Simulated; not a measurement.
# TiAl₂: a line through a two-coordinate scan

Aim: follow the energy of TiAl2 (Cmmm, No. 65; 6 atoms in the cell) along one coordinate, volume per atom, with the other held at stretch along c over the lengths across it = 1.055.

Method: DFT PBE, scalar-relativistic, plane waves, PAW.

16 further runs of the same task are left out: 16 set aside as unsound or not needed.

**1. Starting point**

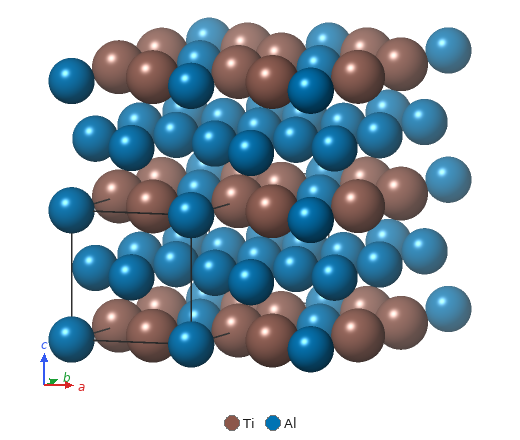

The starting structure, seen slightly off an axis (titanium brown, aluminium blue). 2×1×2 cells are drawn. Atoms on the faces are drawn again on the opposite ones. The cell drawn here is the conventional one.

Structure file:

```xyz
6
Lattice="1.9665 -6.0740 0.0000 1.9665 6.0740 0.0000 0.0000 0.0000 4.0075" Properties=species:S:1:pos:R:3 pbc="T T T"
Ti    1.9665   -1.8954    0.0000
Ti    1.9665    1.8954    0.0000
Al    0.0000    0.0000    0.0000
Al    1.9665   -3.9735    2.0038
Al    1.9665    3.9735    2.0038
Al    1.9665    0.0000    2.0038
```

This cell was relaxed beforehand with the same method: volume 15.96 Å³/atom, gap on the mesh none (metal).

**2. What is varied**

The energy is mapped over volume and the cell's shape.

- volume per atom: 7 values from 14.04 to 17.87 Å³
- stretch along c over the lengths across it, relative to the relaxed cell: 7 values from 0.923 to 1.083

Nothing else is relaxed (fractional coordinates fixed). Energies count from the relaxed crystal. Points are written as (first, second).

**3. Point (14.68 Å³, 1.055)**

input.yaml reads:

```yaml
crystal:
  lattice:
    - [1.8788150078, -5.8031086791, 0.0]
    - [1.8788150078, 5.8031086791, 0.0]
    - [0.0, 0.0, 4.0389920707]
  atoms:
    - { symbol: Ti, position: [0.6560238671, 0.3439761329, 0.0] }
    - { symbol: Ti, position: [0.3439761329, 0.6560238671, 0.0] }
    - { symbol: Al, position: [0.0, 0.0, 0.0] }
    - { symbol: Al, position: [0.8270925779, 0.1729074221, 0.5] }
    - { symbol: Al, position: [0.1729074221, 0.8270925779, 0.5] }
    - { symbol: Al, position: [0.5, 0.5, 0.5] }
basis:
  ecutwfc: 520.0
kpoints:
  mp_grid: { grid: [12, 12, 12] }
hamiltonian:
  xc: pbe
  pseudopotentials: { kind: paw, paw: { folder: soft_1 } }
scf:
  occupations: { method: gaussian, width: 0.15 }
output:
  forces: true
  stress: true
  eigenvalues: true
```

Run with:

```bash
dft run input.yaml --threads 4 --pin off --max-ram 8192MiB --backend cpu --events-out ev --progress --plain --runs-dir out
```

Log, shortened:

```text
Warning: RAYON_NUM_THREADS=4 ignored (pool sized by the plan → 4); use --threads N
[...]
Pseudopotentials: kind: paw
Pseudopotential: Ti, paw, valence charge 12, recommended cutoff 420 eV (normal), <dir>
Pseudopotential: Al, paw, valence charge 3, recommended cutoff 420 eV (normal), <dir>
Functional definition: PBE
[...]
Crystal: 6 atoms, lattice volume = 88.074 Å³
Basis set: ecut = 520 eV, 2373 PW (Γ), exchange–correlation on 96×96×64 points (8 copies of the dense FFT grid, shifted against one another)
Bands: 24, of which v1, the nominal top of the filled ones, is band 18 counted from 1 (17 counted from 0)
Symmetry: 8 space group operations
Space group: Cmmm (ITA 65), of the structure as read, at distance tolerance 4.4e-5 Å
k-points: 301 of 1728
[...]
SCF iter   1: F=—  HF=-7152.233276 eV  |F-HF|=—  |Δ(HF+E_count)|=         —  Δρ=3.62e-2  dr2=1.52e0  ethr=3.10e-3  ⟨swp⟩=5.9  Hψ=32585  notcnv=0
[...]
SCF iter   7: F=-7151.598192 eV  HF=-7151.598192 eV  |F-HF|=4.21e-8  |Δ(HF+E_count)|=   5.88e-8  Δρ=7.92e-6  dr2=5.73e-8  ethr=2.78e-10  ⟨swp⟩=8.4  Hψ=31750  notcnv=0
[...]
SCF converged after 7 iterations
Free energy (F): -7151.598192 eV
[...]
E sigma→0 (E₀):  -7151.585005 eV
Entropy (-TS):   -0.026374 eV (-4.396 meV/atom)
Fermi energy:    11.283310 eV
[...]
--- Forces (eV/Å), atoms counted from 1 ---
  atom   1  Ti     0.00000000    -0.30661262     0.00000000
  atom   2  Ti     0.00000000     0.30661262     0.00000000
  atom   3  Al     0.00000000     0.00000000     0.00000000
  atom   4  Al     0.00000000    -0.17617450     0.00000000
  atom   5  Al     0.00000000     0.17617450     0.00000000
  atom   6  Al    -0.00000000     0.00000000     0.00000000
[...]
--- Stress (GPa, compression-positive) ---
       13.891947       0.000000       0.000000
        0.000000      14.544137       0.000000
        0.000000       0.000000       5.074025
  P = ⅓ Tr σ = 11.1700 GPa (111.700 kbar)
--- Band table (eV; the first three rows and the last of 301) ---
  k-point 0: bands = ["-45.2268", "-45.1795", "-21.6415", "-21.5925", "-21.5915", "-21.5468", "-21.4084", "-21.3584", "0.8187", "5.1183", "5.1973", "8.7567", "8.9042", "9.4407", "9.8702", "10.1771", "10.8445", "10.8511", "11.6304", "11.7308", "12.3351", "12.3405", "12.6353", "14.2692"]
[...]
```

Run time: 14 s. Hardware: 4 threads of Intel Xeon Platinum 8488C (Sapphire Rapids), shared host; peak memory 0.97 GiB.

On the map this point reads 56 meV/atom.

**4. Point (15.32 Å³, 1.055)**

input.yaml, as its differences from that of step 3:

```diff
@@ -2,5 +2,5 @@
   lattice:
-    - [1.8788150078, -5.8031086791, 0.0]
-    - [1.8788150078, 5.8031086791, 0.0]
-    - [0.0, 0.0, 4.0389920707]
+    - [1.905691304, -5.8861216775, 0.0]
+    - [1.905691304, 5.8861216775, 0.0]
+    - [0.0, 0.0, 4.0967695243]
   atoms:
```

Run with:

```bash
dft run input.yaml --threads 4 --pin off --max-ram 8192MiB --backend cpu --events-out ev --progress --plain --runs-dir out
```

Log, shortened:

```text
Warning: RAYON_NUM_THREADS=4 ignored (pool sized by the plan → 4); use --threads N
[...]
Pseudopotentials: kind: paw
Pseudopotential: Ti, paw, valence charge 12, recommended cutoff 420 eV (normal), <dir>
Pseudopotential: Al, paw, valence charge 3, recommended cutoff 420 eV (normal), <dir>
Functional definition: PBE
[...]
Crystal: 6 atoms, lattice volume = 91.908 Å³
Basis set: ecut = 520 eV, 2461 PW (Γ), exchange–correlation on 96×96×64 points (8 copies of the dense FFT grid, shifted against one another)
Bands: 24, of which v1, the nominal top of the filled ones, is band 18 counted from 1 (17 counted from 0)
Symmetry: 8 space group operations
Space group: Cmmm (ITA 65), of the structure as read, at distance tolerance 4.5e-5 Å
k-points: 301 of 1728
[...]
SCF iter   1: F=—  HF=-7152.389768 eV  |F-HF|=—  |Δ(HF+E_count)|=         —  Δρ=3.53e-2  dr2=1.49e0  ethr=3.10e-3  ⟨swp⟩=5.9  Hψ=32477  notcnv=0
[...]
SCF iter   7: F=-7151.791669 eV  HF=-7151.791669 eV  |F-HF|=5.13e-8  |Δ(HF+E_count)|=   4.04e-8  Δρ=8.48e-6  dr2=7.14e-8  ethr=2.78e-10  ⟨swp⟩=8.3  Hψ=32052  notcnv=0
[...]
SCF converged after 7 iterations
Free energy (F): -7151.791669 eV
[...]
E sigma→0 (E₀):  -7151.777970 eV
Entropy (-TS):   -0.027399 eV (-4.566 meV/atom)
Fermi energy:    10.742924 eV
[...]
--- Forces (eV/Å), atoms counted from 1 ---
  atom   1  Ti     0.00000000    -0.24784842     0.00000000
  atom   2  Ti     0.00000000     0.24784842     0.00000000
  atom   3  Al     0.00000000     0.00000000     0.00000000
  atom   4  Al     0.00000000    -0.10965334     0.00000000
  atom   5  Al     0.00000000     0.10965334     0.00000000
  atom   6  Al     0.00000000     0.00000000     0.00000000
[...]
--- Stress (GPa, compression-positive) ---
        7.659389       0.000000       0.000000
        0.000000       8.178595       0.000000
        0.000000       0.000000      -0.236849
  P = ⅓ Tr σ = 5.2004 GPa (52.004 kbar)
--- Band table (eV; the first three rows and the last of 301) ---
[... band rows left out ...]
[...]
```

Wall time 15 s (4 threads of Intel Xeon Platinum 8488C (Sapphire Rapids), shared host); peak memory 0.97 GiB.

That is 24 meV/atom from the zero.

**5. Point (15.96 Å³, 1.055)**

input.yaml, as its differences from that of step 4:

```diff
@@ -2,5 +2,5 @@
   lattice:
-    - [1.905691304, -5.8861216775, 0.0]
-    - [1.905691304, 5.8861216775, 0.0]
-    - [0.0, 0.0, 4.0967695243]
+    - [1.9317866906, -5.9667226757, 0.0]
+    - [1.9317866906, 5.9667226757, 0.0]
+    - [0.0, 0.0, 4.1528682139]
   atoms:
```

Run with:

```bash
dft run input.yaml --threads 4 --pin off --max-ram 8192MiB --backend cpu --events-out ev --progress --plain --runs-dir out
```

Log, shortened:

```text
Warning: RAYON_NUM_THREADS=4 ignored (pool sized by the plan → 4); use --threads N
[...]
Pseudopotentials: kind: paw
Pseudopotential: Ti, paw, valence charge 12, recommended cutoff 420 eV (normal), <dir>
Pseudopotential: Al, paw, valence charge 3, recommended cutoff 420 eV (normal), <dir>
Functional definition: PBE
[...]
Crystal: 6 atoms, lattice volume = 95.736 Å³
Basis set: ecut = 520 eV, 2583 PW (Γ), exchange–correlation on 96×96×64 points (8 copies of the dense FFT grid, shifted against one another)
Bands: 24, of which v1, the nominal top of the filled ones, is band 18 counted from 1 (17 counted from 0)
Symmetry: 8 space group operations
Space group: Cmmm (ITA 65), of the structure as read, at distance tolerance 4.6e-5 Å
k-points: 301 of 1728
[...]
SCF iter   1: F=—  HF=-7152.421582 eV  |F-HF|=—  |Δ(HF+E_count)|=         —  Δρ=3.45e-2  dr2=1.47e0  ethr=3.10e-3  ⟨swp⟩=5.9  Hψ=32411  notcnv=0
[...]
SCF iter   7: F=-7151.855737 eV  HF=-7151.855737 eV  |F-HF|=6.21e-8  |Δ(HF+E_count)|=   3.78e-8  Δρ=8.98e-6  dr2=8.77e-8  ethr=2.78e-10  ⟨swp⟩=8.2  Hψ=32338  notcnv=0
[...]
SCF converged after 7 iterations
Free energy (F): -7151.855737 eV
[...]
E sigma→0 (E₀):  -7151.841512 eV
Entropy (-TS):   -0.028451 eV (-4.742 meV/atom)
Fermi energy:    10.241316 eV
[...]
--- Forces (eV/Å), atoms counted from 1 ---
  atom   1  Ti     0.00000000    -0.19493922     0.00000000
  atom   2  Ti     0.00000000     0.19493922     0.00000000
  atom   3  Al     0.00000000     0.00000000     0.00000000
  atom   4  Al     0.00000000    -0.05182411     0.00000000
  atom   5  Al     0.00000000     0.05182411     0.00000000
  atom   6  Al    -0.00000000     0.00000000     0.00000000
[...]
--- Stress (GPa, compression-positive) ---
        2.547034       0.000000       0.000000
        0.000000       2.961691       0.000000
        0.000000       0.000000      -4.530978
  P = ⅓ Tr σ = 0.3259 GPa (3.259 kbar)
--- Band table (eV; the first three rows and the last of 301) ---
[... band rows left out ...]
[...]
```

Wall time 14 s (4 threads of Intel Xeon Platinum 8488C (Sapphire Rapids), shared host); peak memory 1 GiB.

Energy on the map's scale: 13 meV/atom.

**6. Point (16.59 Å³, 1.055)**

input.yaml, as its differences from that of step 5:

```diff
@@ -2,5 +2,5 @@
   lattice:
-    - [1.9317866906, -5.9667226757, 0.0]
-    - [1.9317866906, 5.9667226757, 0.0]
-    - [0.0, 0.0, 4.1528682139]
+    - [1.9572015862, -6.0452218363, 0.0]
+    - [1.9572015862, 6.0452218363, 0.0]
+    - [0.0, 0.0, 4.2075040142]
   atoms:
```

Run with:

```bash
dft run input.yaml --threads 4 --pin off --max-ram 8192MiB --backend cpu --events-out ev --progress --plain --runs-dir out
```

Log, shortened:

```text
Warning: RAYON_NUM_THREADS=4 ignored (pool sized by the plan → 4); use --threads N
[...]
Pseudopotentials: kind: paw
Pseudopotential: Ti, paw, valence charge 12, recommended cutoff 420 eV (normal), <dir>
Pseudopotential: Al, paw, valence charge 3, recommended cutoff 420 eV (normal), <dir>
Functional definition: PBE
[...]
Crystal: 6 atoms, lattice volume = 99.564 Å³
Basis set: ecut = 520 eV, 2699 PW (Γ), exchange–correlation on 96×96×64 points (8 copies of the dense FFT grid, shifted against one another)
Bands: 24, of which v1, the nominal top of the filled ones, is band 18 counted from 1 (17 counted from 0)
Symmetry: 8 space group operations
Space group: Cmmm (ITA 65), of the structure as read, at distance tolerance 4.6e-5 Å
k-points: 301 of 1728
[...]
SCF iter   1: F=—  HF=-7152.351437 eV  |F-HF|=—  |Δ(HF+E_count)|=         —  Δρ=3.37e-2  dr2=1.45e0  ethr=3.10e-3  ⟨swp⟩=6.0  Hψ=32360  notcnv=0
[...]
SCF iter   8: F=-7151.814276 eV  HF=-7151.814276 eV  |F-HF|=2.33e-9  |Δ(HF+E_count)|=   1.25e-8  Δρ=1.77e-6  dr2=3.26e-9  ethr=2.78e-10  ⟨swp⟩=3.8  Hψ=20130  notcnv=0
[...]
SCF converged after 8 iterations
Free energy (F): -7151.814276 eV
[...]
E sigma→0 (E₀):  -7151.799507 eV
Entropy (-TS):   -0.029538 eV (-4.923 meV/atom)
Fermi energy:    9.773483 eV
[...]
--- Forces (eV/Å), atoms counted from 1 ---
  atom   1  Ti     0.00000000    -0.14708737     0.00000000
  atom   2  Ti     0.00000000     0.14708737     0.00000000
  atom   3  Al     0.00000000     0.00000000     0.00000000
  atom   4  Al     0.00000000    -0.00140863     0.00000000
  atom   5  Al     0.00000000     0.00140863     0.00000000
  atom   6  Al     0.00000000     0.00000000     0.00000000
[...]
--- Stress (GPa, compression-positive) ---
       -1.657507       0.000000       0.000000
        0.000000      -1.324857       0.000000
        0.000000       0.000000      -8.004965
  P = ⅓ Tr σ = -3.6624 GPa (-36.624 kbar)
--- Band table (eV; the first three rows and the last of 301) ---
[... band rows left out ...]
[...]
```

It took 16 s on 4 threads of Intel Xeon Platinum 8488C (Sapphire Rapids), shared host; peak memory 1 GiB.

That is 20 meV/atom from the zero.

**7. The run at (17.23 Å³, 1.055)**

input.yaml, as its differences from that of step 6:

```diff
@@ -2,5 +2,5 @@
   lattice:
-    - [1.9572015862, -6.0452218363, 0.0]
-    - [1.9572015862, 6.0452218363, 0.0]
-    - [0.0, 0.0, 4.2075040142]
+    - [1.9819700728, -6.1217244289, 0.0]
+    - [1.9819700728, 6.1217244289, 0.0]
+    - [0.0, 0.0, 4.2607501935]
   atoms:
```

Run with:

```bash
dft run input.yaml --threads 4 --pin off --max-ram 8192MiB --backend cpu --events-out ev --progress --plain --runs-dir out
```

Log, shortened:

```text
Warning: RAYON_NUM_THREADS=4 ignored (pool sized by the plan → 4); use --threads N
[...]
Pseudopotentials: kind: paw
Pseudopotential: Ti, paw, valence charge 12, recommended cutoff 420 eV (normal), <dir>
Pseudopotential: Al, paw, valence charge 3, recommended cutoff 420 eV (normal), <dir>
Functional definition: PBE
[...]
Crystal: 6 atoms, lattice volume = 103.392 Å³
Basis set: ecut = 520 eV, 2787 PW (Γ), exchange–correlation on 96×96×64 points (8 copies of the dense FFT grid, shifted against one another)
Bands: 24, of which v1, the nominal top of the filled ones, is band 18 counted from 1 (17 counted from 0)
Symmetry: 8 space group operations
Space group: Cmmm (ITA 65), of the structure as read, at distance tolerance 4.7e-5 Å
k-points: 301 of 1728
[...]
SCF iter   1: F=—  HF=-7152.197888 eV  |F-HF|=—  |Δ(HF+E_count)|=         —  Δρ=3.30e-2  dr2=1.43e0  ethr=3.10e-3  ⟨swp⟩=6.0  Hψ=32310  notcnv=0
[...]
SCF iter   8: F=-7151.686528 eV  HF=-7151.686528 eV  |F-HF|=4.98e-9  |Δ(HF+E_count)|=   2.21e-8  Δρ=2.36e-6  dr2=6.37e-9  ethr=2.78e-10  ⟨swp⟩=4.1  Hψ=21020  notcnv=0
[...]
SCF converged after 8 iterations
Free energy (F): -7151.686528 eV
[...]
E sigma→0 (E₀):  -7151.671196 eV
Entropy (-TS):   -0.030664 eV (-5.111 meV/atom)
Fermi energy:    9.336005 eV
[...]
--- Forces (eV/Å), atoms counted from 1 ---
  atom   1  Ti     0.00000000    -0.10391602     0.00000000
  atom   2  Ti     0.00000000     0.10391602     0.00000000
  atom   3  Al     0.00000000     0.00000000     0.00000000
  atom   4  Al     0.00000000     0.04259199     0.00000000
  atom   5  Al     0.00000000    -0.04259199     0.00000000
  atom   6  Al    -0.00000000     0.00000000     0.00000000
[...]
--- Stress (GPa, compression-positive) ---
       -5.112841       0.000000       0.000000
        0.000000      -4.843803       0.000000
        0.000000       0.000000     -10.806501
  P = ⅓ Tr σ = -6.9210 GPa (-69.210 kbar)
--- Band table (eV; the first three rows and the last of 301) ---
[... band rows left out ...]
[...]
```

Wall time 16 s (4 threads of Intel Xeon Platinum 8488C (Sapphire Rapids), shared host); peak memory 1.1 GiB.

On the map this point reads 41 meV/atom.

**8. Results**

```
volume per atom (Å³)  step  energy (meV/atom)  slope (meV/atom per Å³)  pressure (GPa)  largest force on an atom (eV/Å)
               14.04     –                114                     −115            18.5                             0.37
               14.68     3                 56                      −70            11.2                             0.31
               15.32     4                 24                      −32             5.2                             0.25
               15.96     5                 13                       −2             0.3                             0.20
               16.59     6                 20                       23            −3.7                             0.15
               17.23     7                 41                       43            −6.9                             0.10
               17.87     –                 74                       60            −9.6                             0.08
```

Energies count from the relaxed crystal. Rows without a step come from runs not printed here or follow by symmetry. Slopes come from the forces (and the stress, where the cell changes), not from differences of energies.

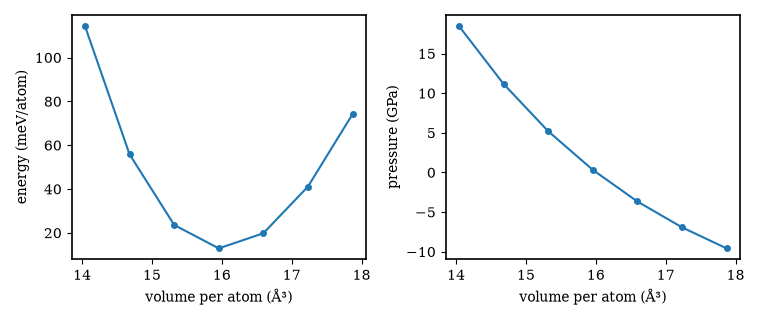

Energy and pressure along the line.

What this shows: Along the line the energy is lowest at 15.96 Å³, 13 meV/atom from the zero. Energies and slopes round the minimum, fitted together, put the minimum at 16.004 Å³, with a curvature of about 42 meV/atom per (Å³)². V·d²E/dV² there is about 110 GPa, a bulk modulus under this line's constraint. The well is lopsided: two grid steps out, the energy rises by 43 meV/atom towards smaller values and 28 meV/atom towards larger ones. The highest point computed, at 14.04 Å³, lies 101 meV/atom above the lowest. This is one cut through a surface in two coordinates; the map's lowest point lies off it.
